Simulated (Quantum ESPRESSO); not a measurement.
# Carriers in CdSe, part 4 of 6

How do electrons and holes move in CdSe? Find the band edges, their curvature and the transport coefficients against doping.

Quantum ESPRESSO 7.5; DFT LDA, scalar-relativistic, plane waves, GBRV ultrasoft pseudopotentials.

So far, gap on the ground-state mesh (eV): step 2 (a first look on a coarse mesh) 0.242; step 3 (relaxation) 0.365. The relaxed cell has a = 6.015 Å (conventional setting).

## (5) Band mesh and path

A mesh of 20×20×20 points at fixed density shows where the extrema lie and feeds the interpolation.

nscf.in reads:

```
&CONTROL
  verbosity = 'high'
  calculation = 'nscf'
  prefix      = 'x'
  outdir      = './tmp'
  pseudo_dir  = './pseudo'
/
&SYSTEM
  nbnd = 17
  ibrav       = 0
  nat         = 2
  ntyp        = 2
  ecutwfc     = 40.0
  ecutrho     = 240.0
  occupations = 'smearing'
  smearing    = 'gaussian'
  degauss     = 0.002
/
&ELECTRONS
  diago_full_acc = .true.
  diago_thr_init = 1.0d-9
  conv_thr         = 1.0d-12
  mixing_beta      = 0.7
  electron_maxstep = 100
/
ATOMIC_SPECIES
 Cd    112.4140  Cd.upf
 Se     78.9710  Se.upf
CELL_PARAMETERS angstrom
     0.000000000    3.007511480    3.007511480
     3.007511480    0.000000000    3.007511480
     3.007511480    3.007511480    0.000000000
ATOMIC_POSITIONS crystal
 Cd     0.000000000   0.000000000   0.000000000
 Se     0.750000000   0.750000000   0.750000000
K_POINTS automatic
 20 20 20 0 0 0
```

The run is started by

```sh
$ OMP_NUM_THREADS=1 mpirun -n 4 pw.x -nk 4 -in nscf.in > nscf.out
```

What it wrote:

```text
[banner, memory and clock lines left out]
Program PWSCF v.7.5

     Atomic positions and unit cell read from directory:
     ./tmp/x.save/

     Message from routine setup:
     using ibrav=0 with symmetry is DISCOURAGED, use correct ibrav instead

     G-vector sticks info

     bravais-lattice index     =            0
     lattice parameter (alat)  =       8.0375  a.u.
     unit-cell volume          =     367.1542 (a.u.)^3
     number of atoms/cell      =            2
     number of atomic types    =            2
     number of electrons       =        18.00
     number of Kohn-Sham states=           17
     kinetic-energy cutoff     =      40.0000  Ry
     charge density cutoff     =     240.0000  Ry
     Exchange-correlation= SLA  PZ   NOGX NOGC
                           (   1   1   0   0   0   0   0)

     celldm(1)=   8.037503  celldm(2)=   0.000000  celldm(3)=   0.000000
     celldm(4)=   0.000000  celldm(5)=   0.000000  celldm(6)=   0.000000

     crystal axes: (cart. coord. in units of alat)
               a(1) = (   0.000000   0.707107   0.707107 )
               a(2) = (   0.707107   0.000000   0.707107 )
               a(3) = (   0.707107   0.707107   0.000000 )

     reciprocal axes: (cart. coord. in units 2 pi/alat)
               b(1) = ( -0.707107  0.707107  0.707107 )
               b(2) = (  0.707107 -0.707107  0.707107 )
               b(3) = (  0.707107  0.707107 -0.707107 )

     PseudoPot. # 1 for Cd read from file:
     ./pseudo/Cd.upf
     Pseudo is Ultrasoft + core correction, Zval = 12.0
     Using radial grid of  889 points,  6 beta functions with:
                l(1) =   0
                l(2) =   0
                l(3) =   1
                l(4) =   1
                l(5) =   2
                l(6) =   2
     Q(r) pseudized with  6 coefficients,  rinner =    1.000   1.000   1.000
                                                       1.000   1.000

     PseudoPot. # 2 for Se read from file:
     ./pseudo/Se.upf
     Pseudo is Ultrasoft + core correction, Zval =  6.0
     Using radial grid of  877 points,  6 beta functions with:
                l(1) =   0
                l(2) =   0
                l(3) =   1
                l(4) =   1
                l(5) =   2
                l(6) =   2
     Q(r) pseudized with  8 coefficients,  rinner =    1.300   1.300   1.300
                                                       1.300   1.300

     atomic species   valence    mass     pseudopotential
     Cd               12.00   112.41400     Cd( 1.00)
     Se                6.00    78.97100     Se( 1.00)

     24 Sym. Ops. (no inversion) found

   Cartesian axes

     site n.     atom                  positions (alat units)
         1        Cd     tau(   1) = (   0.0000000   0.0000000   0.0000000  )
         2        Se     tau(   2) = (   1.0606602   1.0606602   1.0606602  )

   Crystallographic axes

     site n.     atom                  positions (cryst. coord.)
         1        Cd     tau(   1) = (  0.0000000  0.0000000  0.0000000  )
         2        Se     tau(   2) = (  0.7500000  0.7500000  0.7500000  )

     number of k points=   256  Gaussian smearing, width (Ry)=  0.0020
                       cart. coord. in units 2pi/alat
        k(    1) = (   0.0000000   0.0000000   0.0000000), wk =   0.0002500
        k(    2) = (   0.0353553   0.0353553  -0.0353553), wk =   0.0020000
        k(    3) = (   0.0707107   0.0707107  -0.0707107), wk =   0.0020000
        k(    4) = (   0.1060660   0.1060660  -0.1060660), wk =   0.0020000
        k(    5) = (   0.1414214   0.1414214  -0.1414214), wk =   0.0020000
        k(    6) = (   0.1767767   0.1767767  -0.1767767), wk =   0.0020000
        [...]

                       cryst. coord.
        k(    1) = (   0.0000000   0.0000000   0.0000000), wk =   0.0002500
        k(    2) = (  -0.0000000  -0.0000000   0.0500000), wk =   0.0020000
        k(    3) = (  -0.0000000  -0.0000000   0.1000000), wk =   0.0020000
        k(    4) = (   0.0000000   0.0000000   0.1500000), wk =   0.0020000
        k(    5) = (  -0.0000000  -0.0000000   0.2000000), wk =   0.0020000
        k(    6) = (   0.0000000   0.0000000   0.2500000), wk =   0.0020000
        [...]

     Dense  grid:    23049 G-vectors     FFT dimensions: (  40,  40,  40)

     Smooth grid:    12507 G-vectors     FFT dimensions: (  36,  36,  36)

     Dynamical RAM for                 wfc:       0.41 MB

     Dynamical RAM for     wfc (w. buffer):       0.41 MB

     Dynamical RAM for           str. fact:       0.70 MB

     Dynamical RAM for           local pot:       0.00 MB

     Dynamical RAM for          nlocal pot:       0.86 MB

     Dynamical RAM for                qrad:       2.49 MB

     Dynamical RAM for          rho,v,vnew:       2.52 MB

     Dynamical RAM for           G-vectors:       1.41 MB

     Dynamical RAM for          h,s,v(r/c):       0.05 MB

     Dynamical RAM for          <psi|beta>:       0.01 MB

     Dynamical RAM for                 psi:       0.81 MB

     Dynamical RAM for                hpsi:       0.81 MB

     Dynamical RAM for                spsi:       0.81 MB

     Dynamical RAM for      wfcinit/wfcrot:       0.82 MB

     Dynamical RAM for           addusdens:      16.71 MB

     Check: negative core charge=   -0.000001

     The potential is recalculated from file :
     ./tmp/x.save/charge-density

     negative rho (up, down):  2.192E-02 0.000E+00
     Starting wfcs are   13 randomized atomic wfcs +    4 random wfcs

     Band Structure Calculation
     Davidson diagonalization with overlap

     Computing kpt #:     1  of    64 on this pool

     Computing kpt #:     2  of    64 on this pool

     Computing kpt #:     3  of    64 on this pool

     Computing kpt #:     4  of    64 on this pool

     Computing kpt #:     5  of    64 on this pool

     Computing kpt #:     6  of    64 on this pool

     Computing kpt #:     7  of    64 on this pool

     Computing kpt #:     8  of    64 on this pool

     Computing kpt #:     9  of    64 on this pool

     Computing kpt #:    10  of    64 on this pool

     Computing kpt #:    11  of    64 on this pool

     Computing kpt #:    12  of    64 on this pool

     Computing kpt #:    13  of    64 on this pool

     Computing kpt #:    14  of    64 on this pool

     Computing kpt #:    15  of    64 on this pool

     Computing kpt #:    16  of    64 on this pool

[...]
Computing kpt #:    57  of    64 on this pool

     Computing kpt #:    58  of    64 on this pool

     Computing kpt #:    59  of    64 on this pool

     Computing kpt #:    60  of    64 on this pool

     Computing kpt #:    61  of    64 on this pool

     Computing kpt #:    62  of    64 on this pool

     Computing kpt #:    63  of    64 on this pool

     Computing kpt #:    64  of    64 on this pool

     ethr =  1.00E-09,  avg # of iterations = 48.5

     End of band structure calculation

          k = 0.0000 0.0000 0.0000 (  1471 PWs)   bands (ev):

    -7.4741  -2.6135  -2.6135  -2.6135  -2.1940  -2.1940   5.4274   5.4274
     5.4274   5.7921  11.1985  11.1985  11.1985  15.0074  16.6798  16.6798
    17.3518

          k = 0.0354 0.0354-0.0354 (  1540 PWs)   bands (ev):

    -7.4642  -2.6105  -2.6105  -2.6066  -2.1946  -2.1946   4.9971   5.4034
     5.4034   6.1846  11.1420  11.2369  11.2369  15.1756  16.3636  16.3636
    17.1835

          k = 0.0707 0.0707-0.0707 (  1543 PWs)   bands (ev):

    -7.4352  -2.6012  -2.6012  -2.5841  -2.1953  -2.1953   4.4027   5.3353
     5.3353   6.6611  11.0267  11.3431  11.3431  15.5712  15.9447  15.9447
    16.9116

          k = 0.1061 0.1061-0.1061 (  1546 PWs)   bands (ev):

    -7.3899  -2.5871  -2.5871  -2.5441  -2.1958  -2.1958   3.7871   5.2334
     5.2334   7.0651  10.9573  11.4903  11.4903  15.6309  15.6309  15.7737
    17.0472

     [... levels at further points cut ...]
          k =-0.7071 0.3536 0.0000 (  1564 PWs)   bands (ev):

    -6.9251  -2.4132  -2.3980  -2.2336  -2.1928  -1.6675   1.1579   2.9856
     3.0088  10.4433  10.4887  11.7450  12.8450  15.9522  18.0109  18.5432
    18.7249

     the Fermi energy is     5.6181 ev
     (compare with:     5.5542 eV, computed in scf)

     XML data file, pseudopotentials, collected wavefunctions
```

Run time: 46 s. Hardware: 4 MPI ranks of Arm Neoverse V1, shared host; peak memory 0.09 GiB.

Numbers from this step:

* gap on the band mesh: 0.3646 eV

## (6) Bands along a path

Eigenvalues along a path through the zone show the dispersion between the points of the mesh.

A path through the symmetry points, for the eye.

bands.in, as its differences from nscf.in of step 5:

```diff
@@ -2,3 +2,3 @@
   verbosity = 'high'
-  calculation = 'nscf'
+  calculation = 'bands'
   prefix      = 'x'
@@ -35,3 +35,12 @@
  Se     0.750000000   0.750000000   0.750000000
-K_POINTS automatic
- 20 20 20 0 0 0
+K_POINTS crystal
+ 50
+   0.000000000  0.000000000  0.000000000 1
+  -0.062500000 -0.062500000  0.000000000 1
+  -0.125000000 -0.125000000  0.000000000 1
+  -0.187500000 -0.187500000  0.000000000 1
+  -0.250000000 -0.250000000  0.000000000 1
+  -0.312500000 -0.312500000  0.000000000 1
+  -0.375000000 -0.375000000  0.000000000 1
+  -0.437500000 -0.437500000  0.000000000 1
+      [... 42 more points cut here ...]
```

The run is started by

```sh
$ OMP_NUM_THREADS=1 mpirun -n 4 pw.x -nk 4 -in bands.in > bands.out
```

What it wrote:

```text
[banner, memory and clock lines left out]
Program PWSCF v.7.5

     Atomic positions and unit cell read from directory:
     ./tmp/x.save/

     Message from routine setup:
     using ibrav=0 with symmetry is DISCOURAGED, use correct ibrav instead

     G-vector sticks info

     bravais-lattice index     =            0
     lattice parameter (alat)  =       8.0375  a.u.
     unit-cell volume          =     367.1542 (a.u.)^3
     number of atoms/cell      =            2
     number of atomic types    =            2
     number of electrons       =        18.00
     number of Kohn-Sham states=           17
     kinetic-energy cutoff     =      40.0000  Ry
     charge density cutoff     =     240.0000  Ry
     Exchange-correlation= SLA  PZ   NOGX NOGC
                           (   1   1   0   0   0   0   0)

     celldm(1)=   8.037503  celldm(2)=   0.000000  celldm(3)=   0.000000
     celldm(4)=   0.000000  celldm(5)=   0.000000  celldm(6)=   0.000000

     crystal axes: (cart. coord. in units of alat)
               a(1) = (   0.000000   0.707107   0.707107 )
               a(2) = (   0.707107   0.000000   0.707107 )
               a(3) = (   0.707107   0.707107   0.000000 )

     reciprocal axes: (cart. coord. in units 2 pi/alat)
               b(1) = ( -0.707107  0.707107  0.707107 )
               b(2) = (  0.707107 -0.707107  0.707107 )
               b(3) = (  0.707107  0.707107 -0.707107 )

     PseudoPot. # 1 for Cd read from file:
     ./pseudo/Cd.upf
     Pseudo is Ultrasoft + core correction, Zval = 12.0
     Using radial grid of  889 points,  6 beta functions with:
                l(1) =   0
                l(2) =   0
                l(3) =   1
                l(4) =   1
                l(5) =   2
                l(6) =   2
     Q(r) pseudized with  6 coefficients,  rinner =    1.000   1.000   1.000
                                                       1.000   1.000

     PseudoPot. # 2 for Se read from file:
     ./pseudo/Se.upf
     Pseudo is Ultrasoft + core correction, Zval =  6.0
     Using radial grid of  877 points,  6 beta functions with:
                l(1) =   0
                l(2) =   0
                l(3) =   1
                l(4) =   1
                l(5) =   2
                l(6) =   2
     Q(r) pseudized with  8 coefficients,  rinner =    1.300   1.300   1.300
                                                       1.300   1.300

     atomic species   valence    mass     pseudopotential
     Cd               12.00   112.41400     Cd( 1.00)
     Se                6.00    78.97100     Se( 1.00)

     24 Sym. Ops. (no inversion) found

   Cartesian axes

     site n.     atom                  positions (alat units)
         1        Cd     tau(   1) = (   0.0000000   0.0000000   0.0000000  )
         2        Se     tau(   2) = (   1.0606602   1.0606602   1.0606602  )

   Crystallographic axes

     site n.     atom                  positions (cryst. coord.)
         1        Cd     tau(   1) = (  0.0000000  0.0000000  0.0000000  )
         2        Se     tau(   2) = (  0.7500000  0.7500000  0.7500000  )

     number of k points=    50  Gaussian smearing, width (Ry)=  0.0020
                       cart. coord. in units 2pi/alat
        k(    1) = (   0.0000000   0.0000000   0.0000000), wk =   0.0400000
        k(    2) = (   0.0000000   0.0000000  -0.0883883), wk =   0.0400000
        k(    3) = (   0.0000000   0.0000000  -0.1767767), wk =   0.0400000
        k(    4) = (  -0.0000000   0.0000000  -0.2651650), wk =   0.0400000
        k(    5) = (   0.0000000   0.0000000  -0.3535534), wk =   0.0400000
        k(    6) = (   0.0000000  -0.0000000  -0.4419417), wk =   0.0400000
        [...]

                       cryst. coord.
        k(    1) = (   0.0000000   0.0000000   0.0000000), wk =   0.0400000
        k(    2) = (  -0.0625000  -0.0625000   0.0000000), wk =   0.0400000
        k(    3) = (  -0.1250000  -0.1250000   0.0000000), wk =   0.0400000
        k(    4) = (  -0.1875000  -0.1875000   0.0000000), wk =   0.0400000
        k(    5) = (  -0.2500000  -0.2500000   0.0000000), wk =   0.0400000
        k(    6) = (  -0.3125000  -0.3125000   0.0000000), wk =   0.0400000
        [...]

     Dense  grid:    23049 G-vectors     FFT dimensions: (  40,  40,  40)

     Smooth grid:    12507 G-vectors     FFT dimensions: (  36,  36,  36)

     Dynamical RAM for                 wfc:       0.41 MB

     Dynamical RAM for     wfc (w. buffer):       0.41 MB

     Dynamical RAM for           str. fact:       0.70 MB

     Dynamical RAM for           local pot:       0.00 MB

     Dynamical RAM for          nlocal pot:       0.86 MB

     Dynamical RAM for                qrad:       2.49 MB

     Dynamical RAM for          rho,v,vnew:       2.52 MB

     Dynamical RAM for           G-vectors:       1.41 MB

     Dynamical RAM for          h,s,v(r/c):       0.05 MB

     Dynamical RAM for          <psi|beta>:       0.01 MB

     Dynamical RAM for                 psi:       0.81 MB

     Dynamical RAM for                hpsi:       0.81 MB

     Dynamical RAM for                spsi:       0.81 MB

     Dynamical RAM for      wfcinit/wfcrot:       0.82 MB

     Dynamical RAM for           addusdens:      16.71 MB

     Check: negative core charge=   -0.000001

     The potential is recalculated from file :
     ./tmp/x.save/charge-density

     negative rho (up, down):  2.192E-02 0.000E+00
     Starting wfcs are   13 randomized atomic wfcs +    4 random wfcs

     Band Structure Calculation
     Davidson diagonalization with overlap

     Computing kpt #:     1  of    13 on this pool

     Computing kpt #:     2  of    13 on this pool

     Computing kpt #:     3  of    13 on this pool

     Computing kpt #:     4  of    13 on this pool

     Computing kpt #:     5  of    13 on this pool

     Computing kpt #:     6  of    13 on this pool

     Computing kpt #:     7  of    13 on this pool

     Computing kpt #:     8  of    13 on this pool

     Computing kpt #:     9  of    13 on this pool

     Computing kpt #:    10  of    13 on this pool

     Computing kpt #:    11  of    13 on this pool

     Computing kpt #:    12  of    13 on this pool

     Computing kpt #:    13  of    13 on this pool

     ethr =  1.00E-09,  avg # of iterations = 49.5

     End of band structure calculation

          k = 0.0000 0.0000 0.0000 (  1471 PWs)   bands (ev):

    -7.4741  -2.6135  -2.6135  -2.6135  -2.1940  -2.1940   5.4274   5.4274
     5.4274   5.7921  11.1985  11.1985  11.1985  15.0074  16.6798  16.6798
    17.3518

          k = 0.0000 0.0000-0.0884 (  1543 PWs)   bands (ev):

    -7.4535  -2.6043  -2.6042  -2.6042  -2.1981  -2.1918   4.8011   5.3247
     5.3247   6.4499  10.9706  11.3380  11.3380  15.3200  15.7640  16.7094
    17.4876

          k = 0.0000 0.0000-0.1768 (  1547 PWs)   bands (ev):

    -7.3946  -2.5764  -2.5764  -2.5749  -2.2078  -2.1847   4.0638   5.0512
     5.0512   7.2633  10.4634  11.7254  11.7254  14.5335  16.2929  16.7974
    17.8915

          k =-0.0000 0.0000-0.2652 (  1559 PWs)   bands (ev):

    -7.3058  -2.5330  -2.5330  -2.5236  -2.2173  -2.1740   3.3619   4.6819
     4.6819   8.0215   9.9091  12.2950  12.2950  13.6442  16.9401  17.4485
    18.5519

     [... levels at further points cut ...]
          k = 0.0000 0.0000-0.7071 (  1588 PWs)   bands (ev):

    -6.9241  -2.4173  -2.3200  -2.3200  -2.1282  -1.8169   1.0788   3.3984
     3.3984   8.2961   9.0506  14.4170  15.6268  15.6268  17.8074  18.8501
    18.8501

     XML data file, pseudopotentials, collected wavefunctions
```

Run time: 9.6 s. Hardware: 4 MPI ranks; peak memory 0.09 GiB; 38 s of CPU time.

The electronic bands at the labelled points (eV, zero at the Fermi or highest occupied level of the dense run; v1 is the highest filled band, c1 the lowest empty one):

```
    point     v3     v2     v1    c1    c2
        Γ  -0.19  -0.19  -0.19  0.17  5.58
        X  -4.54  -2.22  -2.22  2.68  3.43
        U  -4.49  -2.94  -1.85  3.32  4.88
jump to K  -4.49  -2.94  -1.85  3.32  4.88
        Γ  -0.19  -0.19  -0.19  0.17  5.58
        L  -4.91  -1.02  -1.02  1.99  6.14
        W  -4.46  -2.63  -2.61  4.83  4.87
        X  -4.54  -2.22  -2.22  2.68  3.43
```

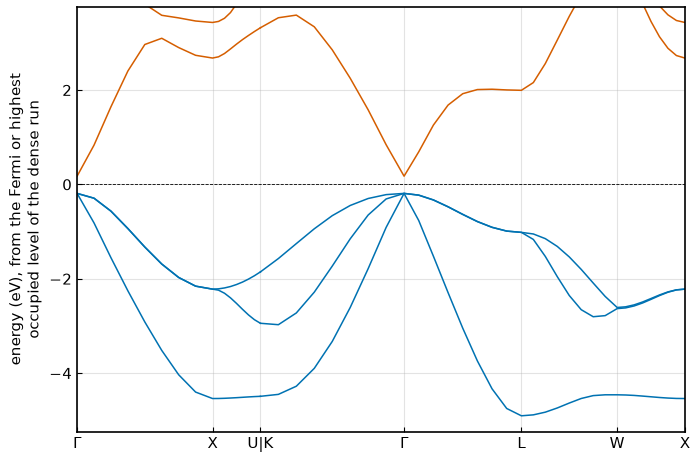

Electronic bands along the path; lines of filled and empty bands in two colours.

On this path the gap is direct, 0.36 eV, with the valence top at Γ and the conduction bottom at Γ.

(Continued in part 5 of 6.)

[Launcher and loader lines and one remark on files are left out of these logs.]

[Logs are printed without paths, hosts, clocks, repeated set-up lines and the standing remarks that a program may print on its own settings, such as how far it seeks lower states.]

[Hosts, paths, dates, database ids (printed as entryN), source tags and the programs' standing remarks are cut or masked in the printed files.]
